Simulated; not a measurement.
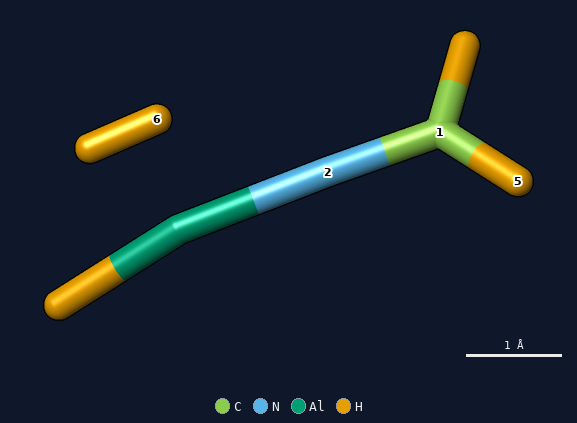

Fig. 1: The input geometry (stick view, seen at a tilt; atoms are numbered from 1 in the order of the input). Sticks mark near contacts.

# Single-point calculation, with input and output: CH5AlN (charge +1)

CH5AlN, charge +1, computed with RHF-CCSD(T), frozen core/def2-TZVPP.

The geometry comes from this level: PBE0-D4/def2-TZVP.

## The input
```yaml
crystal:
  periodic: [false, false, false]
  atoms:
    - {symbol: C, position_ang: [-1.108125, 0.893885, -0.309317]}
    - {symbol: N, position_ang: [-0.354063, -0.089927, -0.127585]}
    - {symbol: Al, position_ang: [0.607834, -1.462010, 0.068423]}
    - {symbol: H, position_ang: [-1.943208, 1.108427, 0.366154]}
    - {symbol: H, position_ang: [-0.961496, 1.580861, -1.149683]}
    - {symbol: H, position_ang: [1.791815, -0.229878, 1.213956]}
    - {symbol: H, position_ang: [2.190506, -0.883719, 1.272575]}
    - {symbol: H, position_ang: [1.121781, -2.914519, -0.050465]}
basis:
  gaussian: {orbitals: def2-TZVPP}
total_charge: 1
correlation: {method: ccsd_t}
```

Launched with:
```bash
dft run in.yaml --threads 2 --pin off --events-out ev --progress --plain --max-ram 4352MiB
```

## What the program printed
```
Functional definition: HF
  name "HF"
  cite "Fock, Z. Phys. 61, 126 (1930) doi:10.1007/BF01340294"
  parent pbe
  exchange = exact_x
  correlation = 0
1014 factors; integrals over basis functions are off by at most 1.1e-3 eV
mean field evaluation 1: about -9160.0744 eV, gradient 5.8e1 eV
mean field evaluation 2: about -9160.0780 eV, gradient 5.8e1 eV
mean field evaluation 4: about -9167.3893 eV, gradient 4.6e0 eV
mean field evaluation 8: about -9167.4574 eV, gradient 2.6e-4 eV
mean field evaluation 16: about -9167.4545 eV, gradient 2.1e-1 eV
mean field -9167.45740173 eV, -336.8978455879 hartree, gradient 2.5e-6 eV, S^2 0.000000; 0 other end points of the search recorded, 0 dependent functions left out
7 core orbitals not correlated: weight in the atoms' cores, before any rotation towards them, 1.000 or more for the frozen orbitals, at most 0.000 for the correlated occupied ones
reference -9167.45740173 eV, -336.8978455879 hartree; 8, 8 occupied and 159, 159 virtual orbitals, 1014 factors
second order -11.97644289 eV of doubles, -0.00000000 eV of singles
cycle   1  -12.28527520 eV  change   -3.1e-1 eV  update   8.9e-2
cycle   2  -12.68203383 eV  change   -4.0e-1 eV  update   3.0e-2
cycle   3  -12.78456411 eV  change   -1.0e-1 eV  update   1.7e-2
cycle   4  -12.77290624 eV  change    1.2e-2 eV  update   5.7e-3
cycle   5  -12.77462650 eV  change   -1.7e-3 eV  update   2.9e-3
cycle   6  -12.77517713 eV  change   -5.5e-4 eV  update   7.6e-4
cycle   7  -12.77480979 eV  change    3.7e-4 eV  update   3.0e-4
cycle   8  -12.77479937 eV  change    1.0e-5 eV  update   1.1e-4
cycle   9  -12.77480846 eV  change   -9.1e-6 eV  update   3.6e-5
cycle  10  -12.77478709 eV  change    2.1e-5 eV  update   1.4e-5
cycle  11  -12.77479202 eV  change   -4.9e-6 eV  update   5.4e-6
```

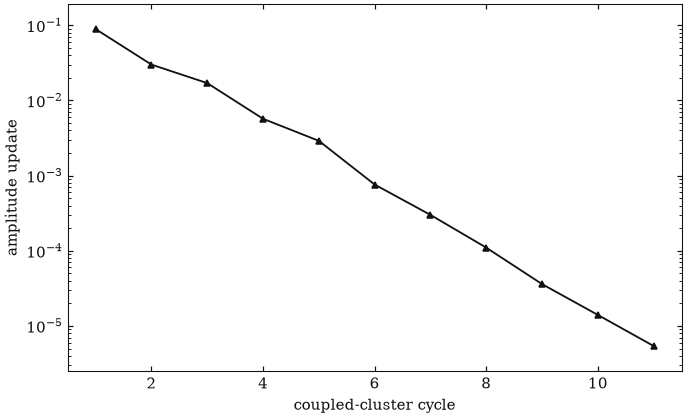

Fig. 2: Convergence of the coupled-cluster equations: amplitude update against the coupled-cluster cycle. The residual falls at every step.

```
perturbative correction -0.51777780 eV, -0.0190279832 hartree
Total energy: -9180.74997156 eV, -337.3863385189 hartree
```

## Results in brief

| quantity | value |
| --- | --- |
| outcome | converged |
| total energy | −9180.7500 eV |
| mean-field energy | −9167.4574 eV |
| CCSD correlation | −12.7748 eV |
| (T) correction | −0.5178 eV |
| T1 diagnostic | 0.017 |
| SCF solution under orbital rotations | stable |
| hardware | 2 threads of Intel Xeon, 15 GiB of memory available, shared host |
| wall time | 13 s (CPU time 25 s) |
| peak memory | 1.5 GiB |
